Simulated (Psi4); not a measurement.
# A workflow on BrF (bromine fluoride)

We compute a structure relaxation (singlet BrF, PBEh-3c/def2-mSVP), then the energy (doublet BrF+, UPBEh-3c/def2-mSVP), then a structure relaxation (doublet BrF+, UPBEh-3c/def2-mSVP), then a single-point energy (singlet BrF, PBEh-3c/def2-mSVP) of BrF. 

The calculation is run with Psi4 1.11.

**The experiment to reproduce.**

From NIST CCCBDB, for the gas: dipole moment 1.42 D.

How close the calculation comes is told below.

### Step 1. The system as given

BrF has 2 atoms, charge 0, and is taken as a singlet. As SMILES, `FBr`. The shape is that of a PBE0-D4/def2-TZVP optimisation. The run starts from this shape.

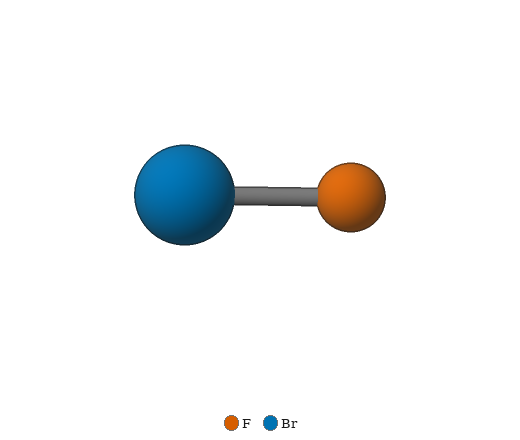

The structure, seen from a chosen angle (fluorine orange, bromine blue).

### Step 2. A geometry optimisation at PBEh-3c/def2-mSVP (density fitting) (run 1)

File input.inp:

```
memory 1.6 GB

molecule system {
  0 1
  F      0.00000000     0.00000000     0.04386054
  Br     0.00000000     0.00000000     3.35753310
  units au
  symmetry c1
}

set reference rks

result, w = optimize("pbeh-3c", return_wfn=True)
```

Started as:

```bash
psi4 -n 1 input.inp input.out
```

input.out:

```text
[...]
  Running in c1 symmetry.
[...]
  Nuclear repulsion =   95.060690003722030
[...]
  Multiplicity = 1
[...]
  Nalpha       = 22
  Nbeta        = 22
[...]
    Number of basis functions: 47
[...]
   @DF-RKS iter   1: -2672.39005946474663   -1.55207e+00   2.56476e-02 ADIIS/DIIS
[...]
   @DF-RKS iter   6: -2672.59542500560747   -1.81899e-12   5.85833e-09 DIIS
[...]
    Orbital Energies [Eh]
    ---------------------
    Doubly Occupied:
       1A   -484.599946     2A    -63.258880     3A    -56.965565
       4A    -56.959455     5A    -56.959455     6A    -25.128044
       7A     -9.086979     8A     -6.866947     9A     -6.845419
      10A     -6.845419    11A     -2.880179    12A     -2.873352
      13A     -2.873352    14A     -2.854796    15A     -2.854796
      16A     -1.328709    17A     -0.869787    18A     -0.560444
      19A     -0.532987    20A     -0.532987    21A     -0.357689
      22A     -0.357689
[...]
  @DF-RKS Final Energy: -2672.59542500560747
   => Energetics <=
    Nuclear Repulsion Energy =             95.4416274035929320
    One-Electron Energy =               -3910.5092215277963987
    Two-Electron Energy =                1201.4145266795444513
    DFT Exchange-Correlation Energy =     -58.9456980952547909
    Empirical Dispersion Energy =           0.0033405343058508
    VV10 Nonlocal Energy =                  0.0000000000000000
    Total Energy =                      -2672.5954250056079218
[...]
 Multipole Moments:
 ------------------------------------------------------------------------------------
     Multipole            Electronic (a.u.)      Nuclear  (a.u.)        Total (a.u.)
 ------------------------------------------------------------------------------------
 L = 1.  Multiply by 2.5417464519 to convert [e a0] to [Debye]
 Dipole X            :         -0.0000000            0.0000000           -0.0000000
 Dipole Y            :         -0.0000000            0.0000000           -0.0000000
 Dipole Z            :          2.0750943           -1.5276173            0.5474770
 Magnitude           :                                                    0.5474770
[...]
  -Total Gradient:
     Atom            X                  Y                   Z
    ------   -----------------  -----------------  -----------------
       1        0.000000000000     0.000000000000     0.000036937369
       2       -0.000000000000    -0.000000000001     0.000050000783
[...]
    Final optimized geometry and variables:
    Molecular point group: c1
    Full point group: C_inf_v
    Geometry (in Bohr), charge = 0, multiplicity = 1:
    F            0.000000000000     0.000000000000    -2.660073868819
    BR           0.000000000000     0.000000000000     0.640372787103
    Psi4 run time: 0:00:04.53
[...]
```

The script printed:

```text
Optimizer: Optimization complete!
```

Run time: 5.4 s. Hardware: 1 thread of Intel Xeon 6975P-C (Granite Rapids), shared host; peak memory 0.29 GiB.

Step by step:

```
step  energy from the first frame kept (eV)  largest force (eV/Å)
   0                                 0.0000                0.2239
   1                                -0.0008                0.0202
   2                                -0.0008                0.0026
```

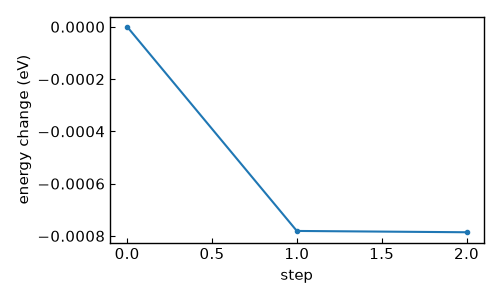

Energy along the run.

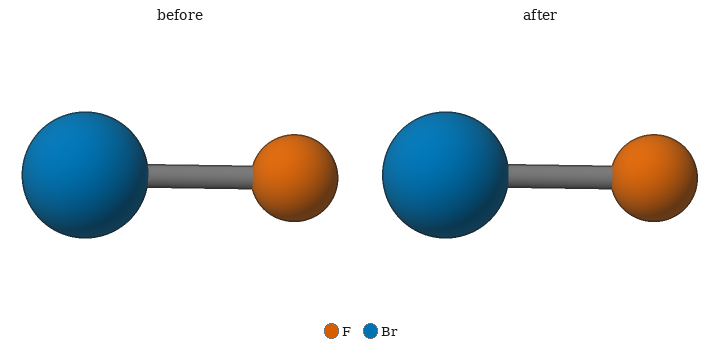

Before and after, at one scale.

After the run. Bond lengths: F1–Br2 1.747 Å.

### Step 3. The doublet cation: the energy at UPBEh-3c/def2-mSVP (density fitting) (run 2)

File brf.dat:

```
memory 1600 MB

molecule m {
  1 2
  F      0.000000     0.000000     0.028851
  Br     0.000000     0.000000     1.775372
  units angstrom
}

set reference uks

e_tot, wfn = energy('pbeh-3c', return_wfn=True)
```

Started as:

```bash
psi4 -n 1 brf.dat brf.out
```

brf.out:

```text
[...]
  Running in c2v symmetry.
[...]
  Nuclear repulsion =   95.441635892754789
[...]
  Multiplicity = 2
[...]
  Nalpha       = 22
  Nbeta        = 21
[...]
    Number of basis functions: 47
[...]
   @DF-UKS iter   1: -2671.99286539019840   -1.14574e+00   4.12183e-02 DIIS/ADIIS
[...]
   @DF-UKS iter  11: -2672.15269581363691   -1.23709e-08   3.13174e-07 DIIS
[...]
   @S^2 Observed:                7.533098464E-01
[...]
    Orbital Energies [Eh]
    ---------------------
    Alpha Occupied:
       1A1  -485.004839     2A1   -63.660593     1B1   -57.367096
       3A1   -57.365843     1B2   -57.359238     4A1   -25.482741
       5A1    -9.489092     2B1    -7.262814     6A1    -7.262296
       2B2    -7.239472     7A1    -3.281340     3B1    -3.280595
       3B2    -3.263819     1A2    -3.260926     8A1    -3.256282
       9A1    -1.667144    10A1    -1.250513    11A1    -0.895779
       4B1    -0.881915     4B2    -0.859336     5B1    -0.747395
       5B2    -0.702642
    Alpha Virtual:
      12A1    -0.422231    13A1     0.010491     6B1     0.148885
[...]
  @DF-UKS Final Energy: -2672.15269581363691
   => Energetics <=
    Nuclear Repulsion Energy =             95.4416358927547890
    One-Electron Energy =               -3893.8767807775993788
    Two-Electron Energy =                1184.9777259162046903
    DFT Exchange-Correlation Energy =     -58.6986173785017442
    Empirical Dispersion Energy =           0.0033405335049235
    VV10 Nonlocal Energy =                  0.0000000000000000
    Total Energy =                      -2672.1526958136369103
  UHF NO Occupations:
  HONO-2 :    4 B1 1.9995808
  HONO-1 :   11 A1 1.9989362
[...]
 Multipole Moments:
 ------------------------------------------------------------------------------------
     Multipole            Electronic (a.u.)      Nuclear  (a.u.)        Total (a.u.)
 ------------------------------------------------------------------------------------
 L = 1.  Multiply by 2.5417464519 to convert [e a0] to [Debye]
 Dipole X            :          0.0000000            0.0000000            0.0000000
 Dipole Y            :          0.0000000            0.0000000            0.0000000
 Dipole Z            :          2.1957778           -1.5276171            0.6681607
 Magnitude           :                                                    0.6681607
[...]
```

Run time: 3.6 s. Hardware: 1 thread of Intel Xeon 6975P-C (Granite Rapids), shared host; peak memory 0.27 GiB.

### Step 4. The doublet cation: a structure relaxation at UPBEh-3c/def2-mSVP (density fitting) (run 3)

File calc.py:

```python
import psi4

psi4.set_memory('1600 MB')
psi4.set_num_threads(1)
psi4.set_output_file('psi4.out', False)

mol = psi4.geometry("""
1 2
F      0.00000000     0.00000000     0.05452049
Br     0.00000000     0.00000000     3.35496685
units au
symmetry c1
""")

psi4.set_options({
    'reference': 'uks',
})

energy_value = psi4.optimize('pbeh-3c', molecule=mol)
print(f'total energy {energy_value:.8f} hartree = {energy_value * 27.211386:.5f} eV')
print(mol.to_string(dtype='xyz', units='Angstrom'))
```

Started as:

```bash
python calc.py
```

psi4.out, shortened:

```text
[...]
  Running in c1 symmetry.
[...]
  Nuclear repulsion =   95.441635961021973
[...]
  Multiplicity = 2
[...]
  Nalpha       = 22
  Nbeta        = 21
[...]
    Number of basis functions: 47
[...]
   @DF-UKS iter   1: -2671.99286540721505   -1.14574e+00   2.39370e-02 DIIS/ADIIS
[...]
   @DF-UKS iter   8: -2672.15624686528599   -4.54747e-13   5.13080e-09 DIIS
[...]
   @S^2 Observed:                7.532942156E-01
[...]
  @DF-UKS Final Energy: -2672.15624686528599
   => Energetics <=
    Nuclear Repulsion Energy =             99.5636059548686632
    One-Electron Energy =               -3902.0017108543411268
    Two-Electron Energy =                1188.9978156616036813
    DFT Exchange-Correlation Energy =     -58.7188960496926740
    Empirical Dispersion Energy =           0.0029384222758642
    VV10 Nonlocal Energy =                  0.0000000000000000
    Total Energy =                      -2672.1562468652855387
  UHF NO Occupations:
  HONO-2 :   20  A 1.9995295
  HONO-1 :   21  A 1.9989152
[...]
 Multipole Moments:
 ------------------------------------------------------------------------------------
     Multipole            Electronic (a.u.)      Nuclear  (a.u.)        Total (a.u.)
 ------------------------------------------------------------------------------------
 L = 1.  Multiply by 2.5417464519 to convert [e a0] to [Debye]
 Dipole X            :          0.0000000            0.0000000            0.0000000
 Dipole Y            :         -0.0000000            0.0000000           -0.0000000
 Dipole Z            :          2.0672708           -1.4643732            0.6028976
 Magnitude           :                                                    0.6028976
[...]
  -Total Gradient:
     Atom            X                  Y                   Z
    ------   -----------------  -----------------  -----------------
       1        0.000000000000     0.000000000000    -0.000027871246
       2        0.000000000000     0.000000000001     0.000128851090
[...]
    Final optimized geometry and variables:
    Molecular point group: c1
    Full point group: C_inf_v
    Geometry (in Bohr), charge = 1, multiplicity = 2:
    F            0.000000000000     0.000000000000    -2.549945601297
    BR           0.000000000000     0.000000000000     0.613861062584
[...]
```

The script printed:

```text
Optimizer: Optimization complete!
total energy -2672.15624687 hartree = -72713.07509 eV
2
1 2 BrF
F                     0.000000000000     0.000000000000    -1.349373100655
Br                    0.000000000000     0.000000000000     0.324841284837
```

It took 9.6 s on 1 thread of Intel Xeon 6975P-C (Granite Rapids), shared host; peak memory 0.3 GiB.

Step by step:

```
step  energy from the first frame kept (eV)  largest force (eV/Å)
   0                                 0.0000                2.4938
   1                                -0.0950                0.3826
   2                                -0.0965                0.0834
   3                                -0.0966                0.0207
   4                                -0.0966                0.0066
```

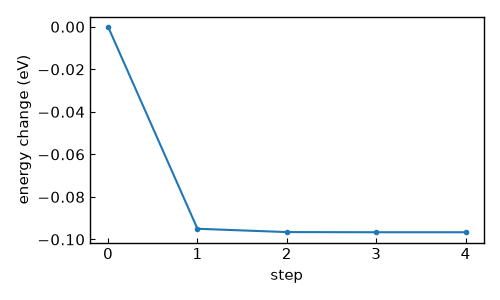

Energy along the run.

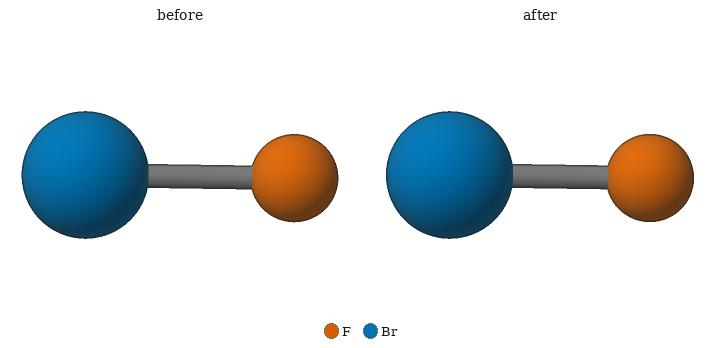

Before and after, at one scale.

After the run. Bond lengths: F1–Br2 1.674 Å.

### Step 5. A single-point energy at PBEh-3c/def2-mSVP (density fitting) (run 4)

File calc.in:

```
memory 1600 MB

molecule molecule1 {
  0 1
  F      0.000000     0.000000     0.087128
  Br     0.000000     0.000000     1.761343
  units angstrom
}


energy('pbeh-3c')
```

Started as:

```bash
psi4 -i calc.in -o calc.out -n 1
```

calc.out:

```text
[...]
  Running in c2v symmetry.
[...]
  Nuclear repulsion =   99.563569410768622
[...]
  Multiplicity = 1
[...]
  Nalpha       = 22
  Nbeta        = 22
[...]
    Number of basis functions: 47
[...]
   @DF-RKS iter   1: -2672.38378057560567   -1.43068e+00   4.43751e-02 ADIIS/DIIS
[...]
   @DF-RKS iter   8: -2672.59190349145365   -1.60571e-09   5.99580e-07 DIIS
[...]
    Orbital Energies [Eh]
    ---------------------
    Doubly Occupied:
       1A1  -484.595674     2A1   -63.254716     3A1   -56.961325
       1B1   -56.955316     1B2   -56.955316     4A1   -25.131754
       5A1    -9.083551     6A1    -6.863728     2B1    -6.841947
       2B2    -6.841947     7A1    -2.877328     3B1    -2.870027
       3B2    -2.870027     1A2    -2.851291     8A1    -2.851291
       9A1    -1.355577    10A1    -0.866577    11A1    -0.573468
       4B2    -0.550028     4B1    -0.550028     5B2    -0.350152
       5B1    -0.350152
[...]
  @DF-RKS Final Energy: -2672.59190349145365
   => Energetics <=
    Nuclear Repulsion Energy =             99.5635694107686220
    One-Electron Energy =               -3918.7145542266143821
    Two-Electron Energy =                1205.5223607862239987
    DFT Exchange-Correlation Energy =     -58.9662178876112364
    Empirical Dispersion Energy =           0.0029384257789044
    VV10 Nonlocal Energy =                  0.0000000000000000
    Total Energy =                      -2672.5919034914536496
[...]
 Multipole Moments:
 ------------------------------------------------------------------------------------
     Multipole            Electronic (a.u.)      Nuclear  (a.u.)        Total (a.u.)
 ------------------------------------------------------------------------------------
 L = 1.  Multiply by 2.5417464519 to convert [e a0] to [Debye]
 Dipole X            :          0.0000000            0.0000000            0.0000000
 Dipole Y            :          0.0000000            0.0000000            0.0000000
 Dipole Z            :          1.9252703           -1.4643738            0.4608965
 Magnitude           :                                                    0.4608965
[...]
```

It took 3.6 s on 1 thread of Intel Xeon 6975P-C (Granite Rapids), shared host; peak memory 0.27 GiB.

### Step 6. Results

| quantity | value |
| --- | --- |
| run 1, PBEh-3c/def2-mSVP: total energy at the end | -2672.59543 Eh |
| run 1, PBEh-3c/def2-mSVP: dipole moment | 1.39 D |
| run 1, PBEh-3c/def2-mSVP: HOMO energy | -9.73 eV |
| run 1, PBEh-3c/def2-mSVP: LUMO energy | -2.26 eV |
| run 1, PBEh-3c/def2-mSVP: HOMO–LUMO gap | 7.47 eV |
| run 1, PBEh-3c/def2-mSVP: bond length | 1.747 Å |
| doublet cation, run 2: total energy | -2672.15270 Eh |
| doublet cation, run 2: HOMO energy (highest over α and β) | -18.71 eV |
| doublet cation, run 2: LUMO energy (lowest over α and β) | -14.31 eV |
| doublet cation, run 2: ⟨S²⟩ | 0.753 |
| doublet cation, run 3: total energy at the end | -2672.15625 Eh |
| doublet cation, run 3: HOMO energy (highest over α and β) | -18.55 eV |
| doublet cation, run 3: LUMO energy (lowest over α and β) | -14.13 eV |
| doublet cation, run 3: bond length | 1.674 Å |
| doublet cation, run 3: ⟨S²⟩ | 0.753 |
| run 4, PBEh-3c/def2-mSVP: total energy | -2672.59190 Eh |
| run 4, PBEh-3c/def2-mSVP: dipole moment | 1.17 D |
| run 4, PBEh-3c/def2-mSVP: HOMO energy | -9.53 eV |
| run 4, PBEh-3c/def2-mSVP: LUMO energy | -1.58 eV |
| run 4, PBEh-3c/def2-mSVP: HOMO–LUMO gap | 7.95 eV |
| adiabatic ionisation energy (to the doublet cation, no zero-point term) | 11.951 eV |

What this shows: The adiabatic ionisation energy (to the doublet cation, no zero-point term) is 11.95 eV (276 kcal/mol). The optimisation (run 1, PBEh-3c/def2-mSVP) took 3 steps and changed the energy by -0.001 eV. At PBEh-3c/def2-mSVP: Experiment gives 1.42 D for the dipole moment (NIST CCCBDB), so the computed value is 0.03 D (2.0 %) too low. The optimisation (doublet cation, run 3) took 5 steps and changed the energy by -0.097 eV.
